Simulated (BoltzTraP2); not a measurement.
# BeSe: S against the chemical potential

BeSe (space group F4̄3m, No. 216), with a = 5.081 Å. Bands from the unnamed code with LDA, interpolated and summed by BoltzTraP2 with a constant relaxation time.

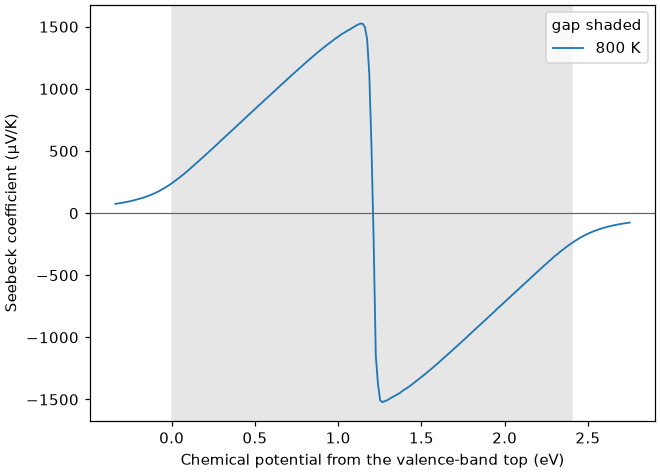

At 800 K S reaches 1526 µV/K on the hole side of the gap and −1521 µV/K on the electron side. It passes through zero at 1.21 eV, where the parts of holes and electrons cancel, close to the middle of the gap. The rule of Goldsmid and Sharp, E_g ≈ 2e|S|T at the largest |S|, gives 2.44 eV; the gap of these bands is 2.40 eV. LDA tends to make gaps too small, and the peaks with them. Spin–orbit coupling is left out; it would split the bands at the edges, which can change the curves for holes most.

Values given without a source come from calculations.

Measured cost of this study's runs, whether or not they are used above (LDA, BeSe, 2 atoms), all on 2 threads of Arm Neoverse V2, shared host:

| program | run | k-mesh | cutoff | dense mesh | wall time |
| --- | --- | --- | --- | --- | --- |
| unnamed code | cell relaxation | 10×10×10 | 420 eV | – | 2.5 s |
| unnamed code | SCF, dense-mesh levels and bands, from a saved state | 10×10×10 | 420 eV | 22×22×22 | 6.5 s |
| BoltzTraP2 | BoltzTraP2 interpolation and integration | – | – | 22×22×22 | 8.9 s |
